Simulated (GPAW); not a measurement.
## GaFe3: cost and accuracy of all numerical settings together

Wanted: the cheapest choice of all numerical settings together that holds the magnetic results of GaFe3.

Calculated with GPAW 26.7.0; LDA; plane waves with GPAW's PAW setups, scalar-relativistic.

## Step 1: The structure

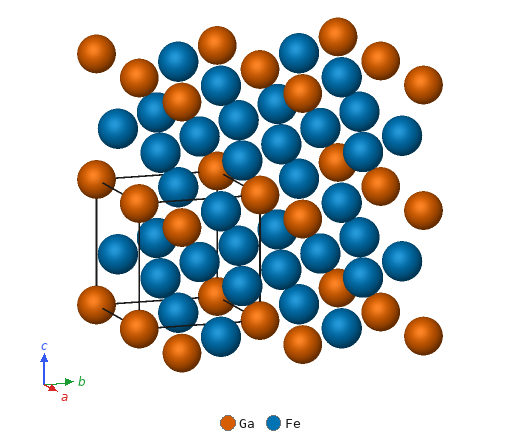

Start, viewed slightly off an axis; gallium orange, iron blue. 2×2×2 cells are drawn. Some periodic images of atoms are drawn too.

As a file:

```cif
data_structure
_symmetry_space_group_name_H-M 'Pm-3m'
_symmetry_Int_Tables_number 221
_cell_length_a 3.7010
_cell_length_b 3.7010
_cell_length_c 3.7010
_cell_angle_alpha 90.000
_cell_angle_beta 90.000
_cell_angle_gamma 90.000
_cell_volume 50.69
loop_
_atom_site_label
_atom_site_type_symbol
_atom_site_symmetry_multiplicity
_atom_site_Wyckoff_symbol
_atom_site_fract_x
_atom_site_fract_y
_atom_site_fract_z
_atom_site_occupancy
Ga1 Ga 1 a 0.00000 0.00000 0.00000 1
Fe1 Fe 3 c 0.00000 0.50000 0.50000 1
```

## Step 2: Rung 1 (280 eV, mesh 4×4×4), start ferro +++

Several settings change at once from rung to rung, from a quick look to a careful run; the headings and inputs name them.

The input, order1.py:

```python
import json
import numpy as np
from ase import Atoms
from ase.parallel import paropen, parprint
from gpaw import GPAW

atoms = Atoms(['Ga', 'Fe', 'Fe', 'Fe'],
    cell=[[3.701, 0.0, 0.0],
         [0.0, 3.701, 0.0],
         [0.0, 0.0, 3.701]],
    scaled_positions=[[0.0, 0.0, 0.0],
         [0.0, 0.5, 0.5],
         [0.5, 0.0, 0.5],
         [0.5, 0.5, 0.0]],
    pbc=True,
    magmoms=[0.0, 2.8, 2.8, 2.8])
atoms.calc = GPAW(mode={'name': 'pw', 'ecut': 280},
    xc='LDA',
    kpts={'size': (4, 4, 4), 'gamma': True},
    occupations={'name': 'fermi-dirac', 'width': 0.2},
    convergence={'density': 1e-05, 'energy': 1e-05},
    maxiter=200,
    symmetry={'tolerance': 1e-4},
    txt='order1.txt')
e = atoms.get_potential_energy(force_consistent=True)
res = {'free_energy': e, 'energy_sigma0': atoms.get_potential_energy(), 'fermi_energy': atoms.calc.get_fermi_level()}
res['moments'] = atoms.get_magnetic_moments().tolist()
res['total'] = atoms.get_magnetic_moment()
parprint('site moments (muB):', np.round(res['moments'], 3))
parprint(f"total moment: {res['total']:.3f} muB")
parprint(f'free energy: {e:.6f} eV')
atoms.calc.write('order1.gpw')
with paropen('results.json', 'w') as f:
    json.dump(res, f)
```

Launch:

```sh
> OMP_NUM_THREADS=1 mpirun -n 2 gpaw python order1.py > order1.log
```

Numbers of over 12 decimals in the logs are rounded to 6 here.

Log:

```text
site moments (muB): [-0.087  2.167  2.167  2.167]
total moment: 6.580 muB
free energy: -33.502343 eV

--- order1.txt ---
Input parameters:
  mode=PW(ecut=280),
  convergence={'density': 1e-05, 'energy': 1e-05},
  kpts=MonkhorstPack(size=(4, 4, 4), gamma=True),
  maxiter=200,
  occupations=Occupations(name='fermi-dirac', width=0.2),
  symmetry=Symmetry(tolerance=0.0001),
  xc=XC(name='LDA')

Diagonalizing LCAO Hamiltonian
Converting LCAO to pw mode
   .--------.
  /|        |
 * |        |
 | |        |
 |Fe        |
 | .-Fe-----.
 |/   Fe   /
 Ga-------*

Atoms  # Å, Bohr magnetons
|   | symbol |        x |        y |        z |    initial magnetic moments |
|---|--------|----------|----------|----------|-----------------------------|
| 0 |     Ga | 0.000000 | 0.000000 | 0.000000 | ( 0.0000,  0.0000,  0.0000) |
| 1 |     Fe | 0.000000 | 1.850500 | 1.850500 | ( 0.0000,  0.0000,  2.8000) |
| 2 |     Fe | 1.850500 | 0.000000 | 1.850500 | ( 0.0000,  0.0000,  2.8000) |
| 3 |     Fe | 1.850500 | 1.850500 | 0.000000 | ( 0.0000,  0.0000,  2.8000) |

Unit cell  # Å
| periodic |        x |        y |        z |  lengths |    angles |
|----------|----------|----------|----------|----------|-----------|
|      yes | 3.701000 | 0.000000 | 0.000000 | 3.701000 | 90.000000 |
|      yes | 0.000000 | 3.701000 | 0.000000 | 3.701000 | 90.000000 |
|      yes | 0.000000 | 0.000000 | 3.701000 | 3.701000 | 90.000000 |

Number of symmetries: 48

BZ-sampling:
  Number of BZ points: 64
  Number of IBZ points: 10

  Monkhorst-Pack size: [4, 4, 4]
  Monkhorst-Pack shift: [0.125, 0.125, 0.125]

Plane wave coefficients: 554
Cutoff: 280.0 eV

Spin-components: 2 (collinear spins)
Bands:           26
Projectors:      23
Spin-degeneracy: 1
Datatype:        complex128

Parallelization:
  kpt:    2
  domain: 1
  band:   1

Density:
  Valence electrons: 27.0
  Components: 2
  Grid points: [15 15 15]
  Charge: 0.0  # |e|

Potential:
  Grid points: [15 15 15]

[... setups left out ...]
Reference energy: -156481.874215  # eV

eigensolver:
  PPCG
  Converge bands: occupied
  niter=2

density mixing:
  MSR1-Mixer
  Pratt-step length: 0.05
  Maximum mixing coefficient: 0.75
  Old densities: 10
  SVD Regularization: 0.005
  Good broyden scale: 1.0
  Trust region scale: 1.0
  Backstep threshold: 4.0
  History deletion threshold: 6.0
  Fourier metric: weight=20.0, sigma=0.015

occupation numbers:
  Fermi-Dirac:
    width: 0.2000  # eV

poisson solver:
  ecut: 2240.0  # eV

xc functional:
  name: None

convergence criteria:
- Maximum integral of absolute [dens]ity change: 1e-05 electrons / valence electron
- Maximum [total energy] change in last 3 cyles: 1e-05 eV / valence electron
- Maximum integral of absolute [eigenst]ate change: 4e-08 eV^2 / valence electron
maximum number of iterations: 200

SCF iterations
|iter     |      energy | eigst |  dens |  magmom |
|---------|-------------|-------|-------|---------|
|iter:   1|       0s |  -33.186380 | +0.31 |       |  +8.4163|
|iter:   2|       0s |  -33.188820 | -1.74 | -1.01 |  +8.3454|
|iter:   3|       1s |  -33.288973 | -1.63 | -1.03 |  +7.4489|
|iter:   4|       1s |  -33.244912 | -2.16 | -1.31 |  +7.1567|
|iter:   5|       1s |  -33.255900 | -3.33 | -1.69 |  +6.9214|
|iter:   6|       1s |  -33.257339 | -3.61 | -1.96 |  +6.6508|
|iter:   7|       2s |  -33.255152 | -4.07 | -2.40 |  +6.5625|
|iter:   8|       2s |  -33.254827 | -4.86 | -2.83 |  +6.5738|
|iter:   9|       2s |  -33.254801 | -5.51 | -3.50 |  +6.5783|
|iter:  10|       3s |  -33.254779c| -5.88 | -3.95 |  +6.5796|
|iter:  11|       3s |  -33.254777c| -6.30 | -4.69 |  +6.5799|
|iter:  12|       3s |  -33.254777c| -6.78 | -5.55c|  +6.5800|
|iter:  13|       3s |  -33.254778c| -7.10 | -5.70c|  +6.5800|
|iter:  14|       3s |  -33.254777c| -7.41c| -6.13c|  +6.5800|

Converged in 14 steps
Energy contributions relative to reference atoms: (reference = -156481.874215)

Energy contributions:
  Kinetic:          39.063436
  Coulomb:         -33.186150
  Zero:              0.835906
  External:          0.000000
  Xc:              -39.720404
  Entropy:          -0.495131
  Spinorbit:         0.000000
  ----------------------------
  Free energy:     -33.502343
  Extrapolated:    -33.254777

dipole moment: (-18.566419, -18.566419, -18.566419)  # |e|*Ang

Total magnetic moment: (0.000000, 0.000000, 6.579990)

Local magnetic moments
|        x |        y |         z |
|----------|----------|-----------|
| 0.000000 | 0.000000 | -0.087341 |  # Ga   0
| 0.000000 | 0.000000 |  2.166586 |  # Fe   1
| 0.000000 | 0.000000 |  2.166586 |  # Fe   2
| 0.000000 | 0.000000 |  2.166586 |  # Fe   3

Fermi level: 8.923
Eigenvalues  # (at kpt = [0.000, 0.000, 0.000])
| band index |      eig [eV] | occ [0-1] |      eig [eV] | occ [0-1] |
|------------|---------------|-----------|---------------|-----------|
|          0 |        -1.344 |     1.000 |        -1.138 |     1.000 |
|        ... |               |           |               |           |
|          4 |         5.400 |     1.000 |         6.995 |     1.000 |
|          5 |         5.400 |     1.000 |         6.995 |     1.000 |
|          6 |         5.400 |     1.000 |         6.995 |     1.000 |
|          7 |         7.256 |     1.000 |         9.383 |     0.091 |
|          8 |         7.256 |     1.000 |         9.383 |     0.091 |
|          9 |         7.256 |     1.000 |         9.383 |     0.091 |
|         10 |         7.901 |     0.994 |         9.428 |     0.074 |
|         11 |         7.901 |     0.994 |         9.428 |     0.074 |
|         12 |         8.469 |     0.906 |         9.428 |     0.074 |
|         13 |         8.843 |     0.599 |        10.340 |     0.001 |
|         14 |         8.843 |     0.599 |        10.340 |     0.001 |
|         15 |         8.843 |     0.599 |        10.639 |     0.000 |
|         16 |         9.220 |     0.184 |        10.890 |     0.000 |
|         17 |         9.220 |     0.184 |        10.890 |     0.000 |
|         18 |         9.220 |     0.184 |        10.890 |     0.000 |
|        ... |               |           |               |           |
|         25 |        19.784 |     0.000 |        21.573 |     0.000 |

No gap
No difference between direct/indirect transitions
```

It took 6.1 s on 2 MPI ranks of Arm Neoverse V2, shared host; peak memory 0.31 GiB; 12 s of CPU time.

Spin moment in the augmentation sphere by atom:

```tsv
atom	spin moment in the augmentation sphere (μB)
Ga1	-0.09
Fe2	2.17
Fe3	2.17
Fe4	2.17
```

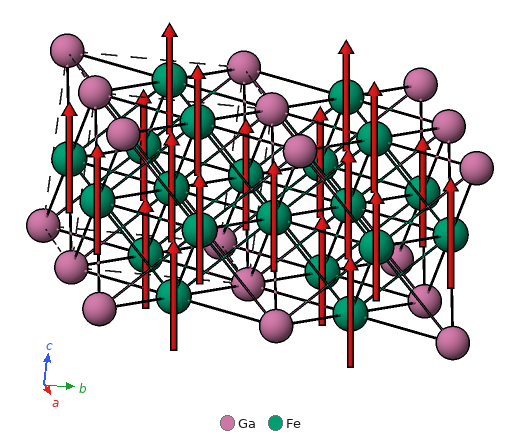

Spin moment in the augmentation sphere as arrows, the longest 2.17 μB. Up and down stand for the sign. Arrows give size and sign along the axis of quantisation, drawn up and down the page. 2×2×1 cells are drawn. Some periodic images of atoms are drawn too.

Read from the output:

```yaml
magnetization: 6.580 μB
final_state: ferromagnetic
```

After 14 cycles the largest moment stands at 2.17 μB.

## Step 3: Rung 1 (280 eV, mesh 2×4×4), start antiferro q=(1/2,1/2,1/2) +-+-+-

The second start gives the energy difference between the two end states, the quantity that is followed up the ladder. Its q is in fractions of the reciprocal vectors of the first run's cell.

The input, order2.py:

```python
import json
import numpy as np
from ase import Atoms
from ase.parallel import paropen, parprint
from gpaw import GPAW

atoms = Atoms(['Ga', 'Ga', 'Fe', 'Fe', 'Fe', 'Fe', 'Fe', 'Fe'],
    cell=[[7.402, 0.0, 0.0],
         [3.701, 3.701, 0.0],
         [3.701, 0.0, 3.701]],
    scaled_positions=[[0.0, 0.0, 0.0],
         [0.5, 0.0, 0.0],
         [0.5, 0.5, 0.5],
         [0.0, 0.5, 0.5],
         [0.0, 0.0, 0.5],
         [0.5, 0.0, 0.5],
         [0.0, 0.5, 0.0],
         [0.5, 0.5, 0.0]],
    pbc=True,
    magmoms=[0.0, 0.0, 2.8, -2.8, 2.8, -2.8, 2.8, -2.8])
atoms.calc = GPAW(mode={'name': 'pw', 'ecut': 280},
    xc='LDA',
    kpts={'size': (2, 4, 4), 'gamma': True},
    occupations={'name': 'fermi-dirac', 'width': 0.2},
    convergence={'density': 1e-05, 'energy': 1e-05},
    maxiter=200,
    symmetry={'tolerance': 1e-4},
    txt='order2.txt')
e = atoms.get_potential_energy(force_consistent=True)
res = {'free_energy': e, 'energy_sigma0': atoms.get_potential_energy(), 'fermi_energy': atoms.calc.get_fermi_level()}
res['moments'] = atoms.get_magnetic_moments().tolist()
res['total'] = atoms.get_magnetic_moment()
parprint('site moments (muB):', np.round(res['moments'], 3))
parprint(f"total moment: {res['total']:.3f} muB")
parprint(f'free energy: {e:.6f} eV')
atoms.calc.write('order2.gpw')
with paropen('results.json', 'w') as f:
    json.dump(res, f)
```

Launch:

```sh
> OMP_NUM_THREADS=1 mpirun -n 2 gpaw python order2.py > order2.log
```

Log:

```text
site moments (muB): [ 0.004 -0.004  1.788 -1.788  1.788 -1.788  1.788 -1.788]
total moment: 0.000 muB
free energy: -66.202009 eV

--- order2.txt ---
Input parameters:
  mode=PW(ecut=280),
  convergence={'density': 1e-05, 'energy': 1e-05},
  kpts=MonkhorstPack(size=(2, 4, 4), gamma=True),
  maxiter=200,
  occupations=Occupations(name='fermi-dirac', width=0.2),
  symmetry=Symmetry(tolerance=0.0001),
  xc=XC(name='LDA')

Diagonalizing LCAO Hamiltonian
Converting LCAO to pw mode

                  Fe       Fe
            Fe       Fe
             Fe       Fe
       Ga       Ga

Atoms  # Å, Bohr magnetons
|   | symbol |        x |        y |        z |    initial magnetic moments |
|---|--------|----------|----------|----------|-----------------------------|
| 0 |     Ga | 0.000000 | 0.000000 | 0.000000 | ( 0.0000,  0.0000,  0.0000) |
| 1 |     Ga | 3.701000 | 0.000000 | 0.000000 | ( 0.0000,  0.0000,  0.0000) |
| 2 |     Fe | 7.402000 | 1.850500 | 1.850500 | ( 0.0000,  0.0000,  2.8000) |
| 3 |     Fe | 3.701000 | 1.850500 | 1.850500 | ( 0.0000,  0.0000, -2.8000) |
| 4 |     Fe | 1.850500 | 0.000000 | 1.850500 | ( 0.0000,  0.0000,  2.8000) |
| 5 |     Fe | 5.551500 | 0.000000 | 1.850500 | ( 0.0000,  0.0000, -2.8000) |
| 6 |     Fe | 1.850500 | 1.850500 | 0.000000 | ( 0.0000,  0.0000,  2.8000) |
| 7 |     Fe | 5.551500 | 1.850500 | 0.000000 | ( 0.0000,  0.0000, -2.8000) |

Number of symmetries: 4

BZ-sampling:
  Number of BZ points: 32
  Number of IBZ points: 14

  Monkhorst-Pack size: [2, 4, 4]
  Monkhorst-Pack shift: [0.25, 0.125, 0.125]

Plane wave coefficients: 1090
Cutoff: 280.0 eV

[...]
Energy contributions:
  Kinetic:          66.233450
  Coulomb:         -56.513994
  Zero:              1.676112
  External:          0.000000
  Xc:              -76.059682
  Entropy:          -1.537894
  Spinorbit:         0.000000
  ----------------------------
  Free energy:     -66.202009
  Extrapolated:    -65.433062

dipole moment: (-147.814900, -37.146276, -37.146276)  # |e|*Ang

Total magnetic moment: (0.000000, 0.000000, 0.000007)

Local magnetic moments
|        x |        y |         z |
|----------|----------|-----------|
| 0.000000 | 0.000000 |  0.003622 |  # Ga   0
| 0.000000 | 0.000000 | -0.003623 |  # Ga   1
| 0.000000 | 0.000000 |  1.787995 |  # Fe   2
| 0.000000 | 0.000000 | -1.787994 |  # Fe   3
| 0.000000 | 0.000000 |  1.788044 |  # Fe   4
| 0.000000 | 0.000000 | -1.788039 |  # Fe   5
| 0.000000 | 0.000000 |  1.788044 |  # Fe   6
| 0.000000 | 0.000000 | -1.788039 |  # Fe   7

Fermi level: 8.864
Eigenvalues  # (at kpt = [0.000, 0.000, 0.000])
| band index |      eig [eV] | occ [0-1] |      eig [eV] | occ [0-1] |
|------------|---------------|-----------|---------------|-----------|
|          0 |        -1.237 |     1.000 |        -1.237 |     1.000 |
|        ... |               |           |               |           |
|         17 |         7.578 |     0.998 |         7.578 |     0.998 |
|         18 |         7.578 |     0.998 |         7.578 |     0.998 |
|         19 |         7.843 |     0.994 |         7.843 |     0.994 |
|         20 |         7.843 |     0.994 |         7.843 |     0.994 |
[...]
|         30 |         9.425 |     0.057 |         9.425 |     0.057 |
|         31 |         9.425 |     0.057 |         9.425 |     0.057 |
|         32 |         9.704 |     0.015 |         9.704 |     0.015 |
|        ... |               |           |               |           |
|         36 |        10.062 |     0.002 |        10.062 |     0.002 |

No gap
No difference between direct/indirect transitions

[key lines of the parts left out:]
Converged in 27 steps
```

The job ended after 45 s (2 MPI ranks; peak memory 0.4 GiB; 89 s of CPU time).

Spin moment in the augmentation sphere by atom:

```tsv
atom	spin moment in the augmentation sphere (μB)
Ga1	0.00
Ga2	0.00
Fe3	1.79
Fe4	-1.79
Fe5	1.79
Fe6	-1.79
Fe7	1.79
Fe8	-1.79
```

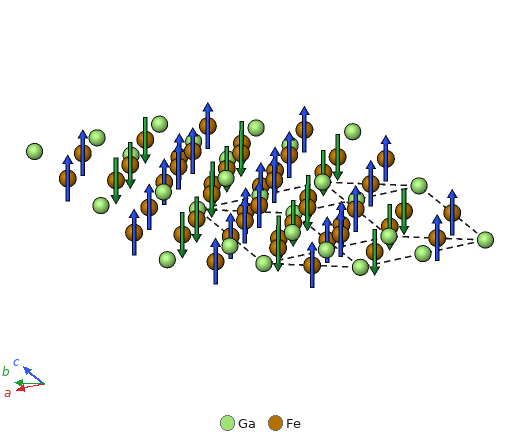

Spin moment in the augmentation sphere as arrows, the longest 1.79 μB. Up and down stand for the sign. Arrows give size and sign along the axis of quantisation, drawn up and down the page. The two directions have two colours. 1×2×2 cells are drawn. Some periodic images of atoms are drawn too.

Read from the output:

- magnetization: 0 μB
- final state: antiferromagnetic

This start lies +133.8 meV a seeded atom from the first; its largest moment is 1.79 μB.

## Step 4: Rung 2 (380 eV, mesh 4×4×4), start ferro +++

order1.py is the script of step 2 with these lines changed:

```diff
@@ -16,6 +16,6 @@
     magmoms=[0.0, 2.8, 2.8, 2.8])
-atoms.calc = GPAW(mode={'name': 'pw', 'ecut': 280},
+atoms.calc = GPAW(mode={'name': 'pw', 'ecut': 380},
     xc='LDA',
     kpts={'size': (4, 4, 4), 'gamma': True},
-    occupations={'name': 'fermi-dirac', 'width': 0.2},
+    occupations={'name': 'fermi-dirac', 'width': 0.15},
     convergence={'density': 1e-05, 'energy': 1e-05},
```

Launch:

```sh
> OMP_NUM_THREADS=1 mpirun -n 2 gpaw python order1.py > order1.log
```

Log:

```text
site moments (muB): [-0.092  2.225  2.225  2.225]
total moment: 6.722 muB
free energy: -33.745170 eV

--- order1.txt ---
Input parameters:
  mode=PW(ecut=380),
  convergence={'density': 1e-05, 'energy': 1e-05},
  kpts=MonkhorstPack(size=(4, 4, 4), gamma=True),
  maxiter=200,
  occupations=Occupations(name='fermi-dirac', width=0.15),
  symmetry=Symmetry(tolerance=0.0001),
  xc=XC(name='LDA')

[...]
|          7 |         7.209 |     1.000 |         9.388 |     0.038 |
[...]
|         16 |         9.209 |     0.115 |        10.882 |     0.000 |
|         17 |         9.209 |     0.115 |        10.882 |     0.000 |
|         18 |         9.209 |     0.115 |        10.882 |     0.000 |
|        ... |               |           |               |           |
|         25 |        17.982 |     0.000 |        19.809 |     0.000 |

No gap
No difference between direct/indirect transitions

[key lines of the parts left out:]
Free energy:     -33.745170
Converged in 15 steps
dipole moment: (-18.575339, -18.575339, -18.575339)  # |e|*Ang
Fermi level: 8.903
```

Elapsed: 9.3 s, on 2 MPI ranks; peak memory 0.33 GiB; 18 s of CPU time.

Read from the output:

* magnetization: 6.722 μB
* final state: ferromagnetic
* largest moment: 2.225 μB

The largest moment moves by +0.06 μB from rung 1, at 1.5 times its CPU time.

## Step 5: Rung 2 (380 eV, mesh 2×4×4), start antiferro q=(1/2,1/2,1/2) +-+-+-

order2.py is the script of step 3 with these lines changed:

```diff
@@ -20,6 +20,6 @@
     magmoms=[0.0, 0.0, 2.8, -2.8, 2.8, -2.8, 2.8, -2.8])
-atoms.calc = GPAW(mode={'name': 'pw', 'ecut': 280},
+atoms.calc = GPAW(mode={'name': 'pw', 'ecut': 380},
     xc='LDA',
     kpts={'size': (2, 4, 4), 'gamma': True},
-    occupations={'name': 'fermi-dirac', 'width': 0.2},
+    occupations={'name': 'fermi-dirac', 'width': 0.15},
     convergence={'density': 1e-05, 'energy': 1e-05},
```

Launch:

```sh
> OMP_NUM_THREADS=1 mpirun -n 2 gpaw python order2.py > order2.log
```

Log:

```text
site moments (muB): [ 0.006 -0.006  1.854 -1.854  1.854 -1.854  1.854 -1.854]
total moment: -0.000 muB
free energy: -66.554211 eV

--- order2.txt ---
Input parameters:
  mode=PW(ecut=380),
  convergence={'density': 1e-05, 'energy': 1e-05},
  kpts=MonkhorstPack(size=(2, 4, 4), gamma=True),
  maxiter=200,
  occupations=Occupations(name='fermi-dirac', width=0.15),
  symmetry=Symmetry(tolerance=0.0001),
  xc=XC(name='LDA')
[...]
|         20 |         7.824 |     0.999 |         7.824 |     0.999 |
[...]
|         30 |         9.400 |     0.024 |         9.400 |     0.024 |
|         31 |         9.400 |     0.024 |         9.400 |     0.024 |
|         32 |         9.706 |     0.003 |         9.706 |     0.003 |
|        ... |               |           |               |           |
|         36 |        10.035 |     0.000 |        10.035 |     0.000 |

No gap
No difference between direct/indirect transitions

[key lines of the parts left out:]
Free energy:     -66.554211
Converged in 30 steps
dipole moment: (-147.906304, -37.165699, -37.165699)  # |e|*Ang
Fermi level: 8.845
```

Run time: 65 s. Hardware: 2 MPI ranks; peak memory 0.46 GiB.

This step gave:

```yaml
magnetization: 0 μB
final_state: antiferromagnetic
largest_moment: 1.854 μB
```

This start lies +156.0 meV a seeded atom from the first, a change of +22.2 meV since rung 1; its largest moment is 1.85 μB.

## Step 6: Rung 3 (500 eV, mesh 6×6×6), start ferro +++

order1.py is the script of step 4 with these lines changed:

```diff
@@ -16,6 +16,6 @@
     magmoms=[0.0, 2.8, 2.8, 2.8])
-atoms.calc = GPAW(mode={'name': 'pw', 'ecut': 380},
+atoms.calc = GPAW(mode={'name': 'pw', 'ecut': 500},
     xc='LDA',
-    kpts={'size': (4, 4, 4), 'gamma': True},
-    occupations={'name': 'fermi-dirac', 'width': 0.15},
+    kpts={'size': (6, 6, 6), 'gamma': True},
+    occupations={'name': 'fermi-dirac', 'width': 0.1},
     convergence={'density': 1e-05, 'energy': 1e-05},
```

Launch:

```sh
> OMP_NUM_THREADS=1 mpirun -n 2 gpaw python order1.py > order1.log
```

Log:

```text
site moments (muB): [-0.095  2.296  2.296  2.296]
total moment: 6.912 muB
free energy: -34.082353 eV

--- order1.txt ---
Input parameters:
  mode=PW(ecut=500),
  convergence={'density': 1e-05, 'energy': 1e-05},
  kpts=MonkhorstPack(size=(6, 6, 6), gamma=True),
  maxiter=200,
  occupations=Occupations(name='fermi-dirac', width=0.1),
  symmetry=Symmetry(tolerance=0.0001),
  xc=XC(name='LDA')

[...]
|          7 |         7.151 |     1.000 |         9.395 |     0.006 |
[...]
|         16 |         9.208 |     0.035 |        10.915 |     0.000 |
|         17 |         9.208 |     0.035 |        10.915 |     0.000 |
|         18 |         9.208 |     0.035 |        10.915 |     0.000 |
|        ... |               |           |               |           |
|         25 |        17.508 |     0.000 |        19.430 |     0.000 |

No gap
No difference between direct/indirect transitions

[key lines of the parts left out:]
Free energy:     -34.082353
Converged in 14 steps
dipole moment: (-18.572006, -18.572006, -18.572006)  # |e|*Ang
Fermi level: 8.875
```

Run time: 14 s. Hardware: 2 MPI ranks; peak memory 0.36 GiB.

This step gave:

| Property | Result |
| --- | --- |
| magnetization | 6.912 μB |
| final state | ferromagnetic |
| largest moment | 2.296 μB |

The largest moment moves by +0.07 μB from rung 2, at 1.5 times its CPU time.

(Continued in part 2 of 2.)

[Logs and program files are shortened in this print: banners, set-up blocks, solver, clock and traceback lines can be left out without a mark of their own.]

[Logs are printed without paths, hosts, clocks, repeated set-up lines and the standing remarks that a program may print on its own settings, such as how far it seeks lower states.]

[Hosts, paths, dates, database ids (printed as entryN), source tags and the programs' standing remarks are cut or masked in the printed files.]

[Where a cell is said to come from a database of computed structures, the database is the Materials Project.]
